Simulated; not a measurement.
# HfPbO3 (Pm-3m): following an unstable mode, part 2 of 3

Aim: this structure of HfPbO3 (Pm-3m) is to be tested for unstable modes, and one is followed downhill.

DFT PBEsol, scalar-relativistic, plane waves, PAW; PAW set soft_1.

So far. Step 4 (The mode frozen in, largest atomic shift 0.32 Å): The run ends at a pressure of 0.25 GPa, with forces up to 0.63 eV/Å. Step 5 (Energy along the mode, all amplitudes (two of the runs …): The lowest of the steps tried is at 0.32 Å, 19.3 meV/atom below the parent; the bottom of the well need not coincide with a step.

## (6) Relaxing from the distorted cell

Starting from the lowest point found, all atoms and the cell are let go, so that strain and other modes of the same symmetry can join in.

input.yaml reads:

```yaml
crystal:
  lattice:
    - [4.1192472419, 0.0, 0.0]
    - [0.0, 4.1192472419, 0.0]
    - [0.0, 0.0, 4.1192472419]
  atoms:
    - { symbol: Hf, position: [0.5, 0.4928462024, 0.4928462024] }
    - { symbol: Pb, position: [0.0, 0.0165505861, 0.0165505861] }
    - { symbol: O, position: [0.0, 0.4450690486, 0.4450690486] }
    - { symbol: O, position: [0.5, -0.0246733003, 0.4450690486] }
    - { symbol: O, position: [0.5, 0.4450690486, -0.0246733003] }
kpoints:
  mp_grid: { grid: [12, 12, 12] }
hamiltonian:
  xc: pbesol
  pseudopotentials: { kind: paw, paw: { folder: soft_1 }, xc_functional: pbe }
scf:
  occupations: { method: fixed }
output:
  forces: true
  stress: true
  eigenvalues: true
relax:
  adjacent_minimum: "off"
  f_tol: 0.002
  max_steps: 120
  cell: { stress_tol: 0.03 }
```

Started as:

```console
> dft run input.yaml --threads 4 --pin off --max-ram 10240MiB --backend cpu --events-out ev --progress --plain --runs-dir out
```

Numbers of over 12 decimals in the logs are rounded to 6 here.

What it wrote:

```text
[...]
Crystal: 5 atoms, lattice volume = 69.896 Å³
Basis set: ecut = 420 eV, 1357 PW (Γ), exchange–correlation on 60×60×60 points (8 copies of the dense FFT grid, shifted against one another)
Bands: 35, of which v1, the nominal top of the filled ones, is band 29 counted from 1 (28 counted from 0)
Symmetry: 4 space group operations
[...]
k-points: 301 of 1728 (time reversal used)
[...]
SCF iter   1: F=—  HF=-29046.999235 eV  |F-HF|=—  |Δ(HF+E_count)|=         —  Δρ=9.29e-2  dr2=9.27e0  ethr=3.10e-3  ⟨swp⟩=4.5  Hψ=33332  notcnv=0  defer=926
[...]
SCF iter  11: F=-29043.567753 eV  HF=-29043.567753 eV  |F-HF|=3.61e-9  |Δ(HF+E_count)|=   6.52e-8  Δρ=4.24e-6  dr2=1.56e-8  ethr=1.72e-10  ⟨swp⟩=11.4  Hψ=54576  notcnv=0
SCF 1 converged in 11 iterations: F = -29043.567753 eV  dr2 = 1.56e-8
[...]
relax step   1: F+E_penalty+E_count = -29043.56775268 eV  Δ(F+E_penalty+E_count) = +0.000e0 eV  max|allowed force component| = 4.444e-1 eV/Å  Δτ_max = 0.0000 Å  P = +0.248 GPa  Ω = 69.896 Å³  (11 SCF iters, dr2 threshold 1.00e-7 eV, accepted)
Crystal: 5 atoms, lattice volume = 71.094 Å³
Basis set: ecut = 420 eV, 1361 PW (Γ), exchange–correlation on 60×60×60 points (8 copies of the dense FFT grid, shifted against one another)
[...]
iter 1 solved again at ethr=3.90e-4 eV; its pass at ethr=3.10e-3 eV (dr2=2.26e-1 eV) is discarded
[...]
SCF iter   8: F=-29043.603217 eV  HF=-29043.603217 eV  |F-HF|=2.55e-8  |Δ(HF+E_count)|=   2.54e-7  Δρ=1.17e-5  dr2=1.46e-7  ethr=8.62e-10  ⟨swp⟩=11.9  Hψ=67213  notcnv=0
SCF 2 converged in 8 iterations: F = -29043.603217 eV  dr2 = 1.46e-7
relax step   2: F+E_penalty+E_count = -29043.60321672 eV  Δ(F+E_penalty+E_count) = -3.546e-2 eV  max|allowed force component| = 3.355e-1 eV/Å  Δτ_max = 0.1950 Å  P = +1.199 GPa  Ω = 71.094 Å³  energy of the carried Pulay correction = -2.824e-3 eV  (8 SCF iters, dr2 threshold 5.00e-7 eV, accepted)
Crystal: 5 atoms, lattice volume = 70.918 Å³
[...]
SCF iter   7: F=-29043.632024 eV  HF=-29043.632024 eV  |F-HF|=2.02e-7  |Δ(HF+E_count)|=   5.68e-7  Δρ=2.32e-5  dr2=3.89e-7  ethr=8.62e-10  ⟨swp⟩=10.4  Hψ=72165  notcnv=0
SCF 3 converged in 7 iterations: F = -29043.632024 eV  dr2 = 3.89e-7
relax step   3: F+E_penalty+E_count = -29043.63202363 eV  Δ(F+E_penalty+E_count) = -2.881e-2 eV  max|allowed force component| = 8.259e-2 eV/Å  Δτ_max = 0.0715 Å  P = -0.182 GPa  Ω = 70.918 Å³  energy of the carried Pulay correction = -2.413e-3 eV  (7 SCF iters, dr2 threshold 5.00e-7 eV, accepted)
[... from here on, the SCF cycles and remarks between the steps are left out ...]
relax step   4: F+E_penalty+E_count = -29043.63387299 eV  Δ(F+E_penalty+E_count) = -1.849e-3 eV  max|allowed force component| = 4.649e-2 eV/Å  Δτ_max = 0.0099 Å  P = -0.040 GPa  Ω = 70.925 Å³  energy of the carried Pulay correction = -2.428e-3 eV  (5 SCF iters, dr2 threshold 5.00e-7 eV, accepted)
relax step   5: F+E_penalty+E_count = -29043.63484428 eV  Δ(F+E_penalty+E_count) = -9.713e-4 eV  max|allowed force component| = 6.188e-2 eV/Å  Δτ_max = 0.0082 Å  P = +0.010 GPa  Ω = 70.947 Å³  energy of the carried Pulay correction = -2.480e-3 eV  (5 SCF iters, dr2 threshold 3.36e-7 eV, accepted)
relax step   6: F+E_penalty+E_count = -29043.63520742 eV  Δ(F+E_penalty+E_count) = -3.631e-4 eV  max|allowed force component| = 8.408e-3 eV/Å  Δτ_max = 0.0075 Å  P = +0.036 GPa  Ω = 70.957 Å³  energy of the carried Pulay correction = -2.504e-3 eV  (5 SCF iters, dr2 threshold 2.39e-7 eV, accepted)
relax step   7: F+E_penalty+E_count = -29043.63519998 eV  Δ(F+E_penalty+E_count) = +7.446e-6 eV  max|allowed force component| = 2.089e-3 eV/Å  Δτ_max = 0.0014 Å  P = +0.001 GPa  Ω = 70.966 Å³  energy of the carried Pulay correction = -2.525e-3 eV  (5 SCF iters, dr2 threshold 1.27e-8 eV, accepted)
relax step   8: F+E_penalty+E_count = -29043.63519191 eV  Δ(F+E_penalty+E_count) = +8.071e-6 eV  max|allowed force component| = 3.893e-4 eV/Å  Δτ_max = 0.0005 Å  P = -0.008 GPa  Ω = 70.970 Å³  energy of the carried Pulay correction = -2.535e-3 eV  (6 SCF iters, dr2 threshold 2.73e-10 eV, accepted)
relax step   9: F+E_penalty+E_count = -29043.63828741 eV  Δ(F+E_penalty+E_count) = -3.096e-3 eV  max|allowed force component| = 1.798e-4 eV/Å  Δτ_max = 0.0000 Å  P = +0.066 GPa  Ω = 70.970 Å³  stress off target by 1.46e-1 GPa  SCF on the basis re-selected at this cell (its energy is not comparable with the rows above)  (7 SCF iters)
relax step  10: F+E_penalty+E_count = -29043.63822601 eV  Δ(F+E_penalty+E_count) = +6.140e-5 eV  max|allowed force component| = 4.017e-4 eV/Å  Δτ_max = 0.0011 Å  P = +0.005 GPa  Ω = 71.007 Å³  energy of the carried Pulay correction = -8.618e-5 eV  (4 SCF iters, dr2 threshold 5.36e-8 eV, accepted)
[...]
SCF iter   7: F=-29043.638320 eV  HF=-29043.638320 eV  |F-HF|=0.00e0  |Δ(HF+E_count)|=  1.09e-11  Δρ=7.32e-8  dr2=3.39e-12  ethr=1.00e-12  ⟨swp⟩=12.5  Hψ=63795  notcnv=0
SCF 11 converged in 7 iterations: F = -29043.638320 eV  dr2 = 3.39e-12
relax step  11: F+E_penalty+E_count = -29043.63831959 eV  Δ(F+E_penalty+E_count) = -9.358e-5 eV  max|allowed force component| = 3.533e-4 eV/Å  Δτ_max = 0.0000 Å  P = +0.006 GPa  Ω = 71.007 Å³  stress off target by 1.23e-2 GPa  SCF on the basis re-selected at this cell (its energy is not comparable with the rows above)  (7 SCF iters)
[...]
SCF converged after 7 iterations
Free energy (F): -29043.638320 eV
[...]
Internal energy: -29043.638320 eV  (E = F + TS)
E sigma→0 (E₀):  -29043.638320 eV
Fermi energy:    10.914938 eV
[...]
--- Forces (eV/Å), atoms counted from 1 ---
  atom   1  Hf     0.00000000     0.00024677     0.00024677
  atom   2  Pb    -0.00000000    -0.00011579    -0.00011579
  atom   3  O      0.00000000     0.00035314     0.00035314
  atom   4  O      0.00000000    -0.00020524    -0.00027959
  atom   5  O      0.00000000    -0.00027959    -0.00020524
  max |Σ_I F_I| component: 7.11e-7 eV/Å
--- Stress (GPa, compression-positive) ---
       -0.001335      -0.000000      -0.000000
       -0.000000       0.009749       0.002530
       -0.000000       0.002530       0.009749
  P = ⅓ Tr σ = 0.0061 GPa (0.061 kbar)
--- Band table (eV; the first three rows and the last of 301) ---
  k-point 0: bands = [... 25 lower, 9.6245, 9.7667, 9.8535, 10.2381, 14.8337, 15.2205, 15.3914, 16.4877, ... 2 higher]
  k-point 1: bands = [... 25 lower, 9.5720, 9.7669, 9.8339, 10.1867, 14.8946, 15.2934, 15.4320, 16.3470, ... 2 higher]
  k-point 2: bands = [... 25 lower, 9.5015, 9.7411, 9.7721, 10.1172, 14.9880, 15.5544, 15.5610, 15.8723, ... 2 higher]
  k-point 300: bands = [... 25 lower, 7.3308, 10.3590, 10.4770, 10.6834, 16.8709, 17.0347, 17.1124, 18.1168, ... 2 higher]
--- Relaxed structure (9 steps of the walk, 9 accepted, 2 SCFs on fresh bases) ---
  F+E_penalty+E_count = -29043.63831959 eV   max|allowed force component| = 3.533e-4 eV/Å   (the final SCF, on the basis selected at the relaxed cell)
  cell:  # Å, volume = 71.0066 Å³
    - [4.104443, 0, 0]
    - [0, 4.159522, 0.040892]
    - [0, 0.040892, 4.159522]
  atoms:
    - { symbol: Hf, position: [0.5, 0.485651, 0.485651] }
    - { symbol: Pb, position: [0.0, 0.041327, 0.041327] }
    - { symbol: O, position: [0, 0.441791, 0.441791] }
    - { symbol: O, position: [0.5, -0.032058, 0.438150] }
    - { symbol: O, position: [0.5, 0.438150, -0.032058] }
```

Wall time 4.2 min (4 threads of Arm Neoverse V1, shared host); peak memory 0.84 GiB; 17 min of CPU time.

The steps of the relaxation:

| step | energy less that of the first step (eV) | largest force component (eV/Å) | pressure (GPa) | volume (Å³) |
| --- | --- | --- | --- | --- |
| 1 | 0.0000 | 0.4444 | 0.25 | 69.90 |
| 2 | -0.0355 | 0.3355 | 1.20 | 71.09 |
| 3 | -0.0643 | 0.0826 | -0.18 | 70.92 |
| 4 | -0.0661 | 0.0465 | -0.04 | 70.92 |
| 5 | -0.0671 | 0.0619 | 0.01 | 70.95 |
| 6 | -0.0675 | 0.0084 | 0.04 | 70.96 |
| 7 | -0.0674 | 0.0021 | 0.00 | 70.97 |
| 8 | -0.0674 | 0.0004 | -0.01 | 70.97 |
| 9* | -0.0705 | 0.0002 | 0.07 | 70.97 |
| 10 | -0.0705 | 0.0004 | 0.01 | 71.01 |
| 11* | -0.0706 | 0.0004 | 0.01 | 71.01 |

Relaxation steps marked * repeat the geometry before them on a plane-wave basis chosen anew for their cell, so energy and pressure can jump there.

The run keeps the 4 symmetry operations that it works with, so distortions that break them were not tested.

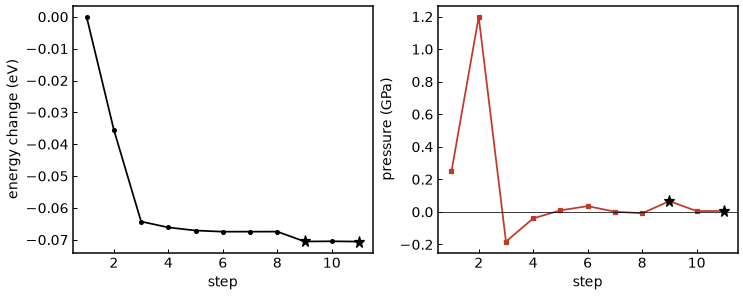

Energy and pressure along the relaxation. Stars mark steps on a basis chosen anew.

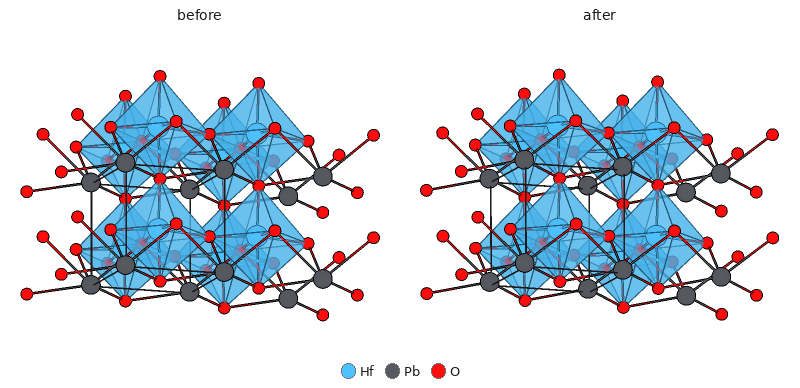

Before and after, at one scale.

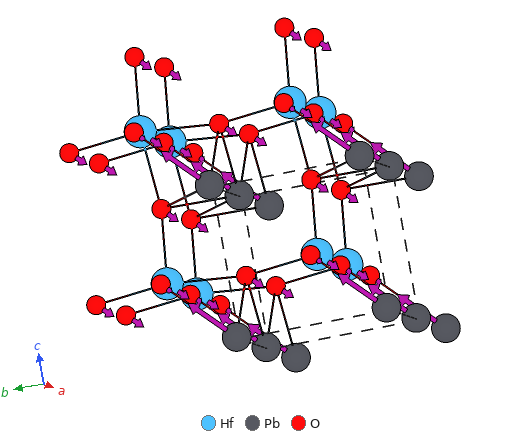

Displacements in the relaxation, exaggerated, measured against the changing cell; the longest in the cell stands for 0.15 Å. 2×2×2 cells are drawn. Some periodic images of atoms are drawn too.

| conventional cell, symmetrised | before | after | change |
| --- | --- | --- | --- |
| a (Å) | 4.119 | 4.104 | -0.4 % |
| b (Å) | 5.825 | 5.825 | -0.0 % |
| c (Å) | 5.825 | 5.940 | +2.0 % |
| volume (Å³/atom) | 13.98 | 14.20 | +1.6 % |

The atoms that moved most (Å, as changes of fractional coordinates times the final cell):

| atom | dx | dy | dz | length |
| --- | --- | --- | --- | --- |
| Pb2 | 0.000 | 0.104 | 0.104 | 0.147 |
| Hf1 | 0.000 | -0.030 | -0.030 | 0.043 |
| O4 | 0.000 | -0.031 | -0.029 | 0.043 |
| O5 | 0.000 | -0.029 | -0.031 | 0.043 |
| O3 | 0.000 | -0.014 | -0.014 | 0.019 |

Final coordinates:

```xyz
5
Lattice="4.1044 0.0000 0.0000 0.0000 4.1595 0.0409 0.0000 0.0409 4.1595" Properties=species:S:1:pos:R:3 pbc="T T T"
Hf    2.0522    2.0399    2.0399
Pb    0.0000    0.1736    0.1736
O     0.0000    1.8557    1.8557
O     2.0522   -0.1154    1.8212
O     2.0522    1.8212   -0.1154
```

Numbers from this step:

* pressure: 0.006054 GPa
* gap on the k-mesh: 2.590 eV
* volume per atom: 14.20 Å³

The distorted start has space group Amm2; the relaxation ends in Amm2.

## (7) The new phase in its own primitive cell

The relaxed structure is symmetrised, reduced to its primitive cell and relaxed tightly, as its phonons need.

input.yaml, the sections that differ from step 6:

```yaml
crystal:
  lattice:
    - [4.104442982, 0.0, 0.0]
    - [0.0, 2.9123105669, 2.9701411841]
    - [0.0, -2.9123105669, 2.9701411841]
  atoms:
    - { symbol: Hf, position: [0.5, 0.4856506513, 0.4856506513] }
    - { symbol: Pb, position: [0.0, 0.0413273218, 0.0413273218] }
    - { symbol: O, position: [0.0, 0.4417909609, 0.4417909609] }
    - { symbol: O, position: [0.5, 0.9679424617, 0.4381501898] }
    - { symbol: O, position: [0.5, 0.4381501898, 0.9679424617] }
kpoints:
  mp_grid: { grid: [6, 6, 6] }
relax:
  adjacent_minimum: "off"
  f_tol: 0.001
  max_steps: 60
  cell: { stress_tol: 0.01 }
# hamiltonian, scf, output: as in step 6
```

What it wrote:

```text
[...]
Crystal: 5 atoms, lattice volume = 71.007 Å³
Basis set: ecut = 420 eV, 1361 PW (Γ), exchange–correlation on 60×60×60 points (8 copies of the dense FFT grid, shifted against one another)
Bands: 35, of which v1, the nominal top of the filled ones, is band 29 counted from 1 (28 counted from 0)
Symmetry: 4 space group operations
[...]
k-points: 52 of 216 (time reversal used)
[...]
cell:  # Å, volume = 71.0106 Å³
    - [4.104465, 0, 0]
    - [0, 2.912287, 2.970314]
    - [0, -2.912287, 2.970314]
  atoms:
    - { symbol: Hf, position: [0.5, 0.485643, 0.485643] }
    - { symbol: Pb, position: [0, 0.041358, 0.041358] }
    - { symbol: O, position: [0, 0.441804, 0.441804] }
    - { symbol: O, position: [0.5, 0.967932, 0.438125] }
    - { symbol: O, position: [0.5, 0.438125, 0.967932] }
[key lines of the parts left out:]
SCF converged after 7 iterations
Free energy (F): -29043.638280 eV
Fermi energy:    10.914207 eV
P = ⅓ Tr σ = -0.0007 GPa (-0.007 kbar)
```

The job ended after 14 s (4 threads; peak memory 0.44 GiB).

Little changed from the start: no atom moved by 0.005 Å and no cell edge by 0.1 %.

This step gave:

```yaml
pressure: -7.00e-4 GPa
direct_gap_on_mesh: 2.818 eV
```

The largest force component left is 0.96 meV/Å and the pressure is -0.001 GPa, within the tolerances set. The cell now holds 14.20 Å³/atom.

[end of part 2 of 3]

[Logs are printed without paths, hosts, clocks, repeated set-up lines and the standing remarks that a program may print on its own settings, such as how far it seeks lower states.]

[Hosts, paths, dates, database ids (printed as entryN), source tags and the programs' standing remarks are cut or masked in the printed files.]
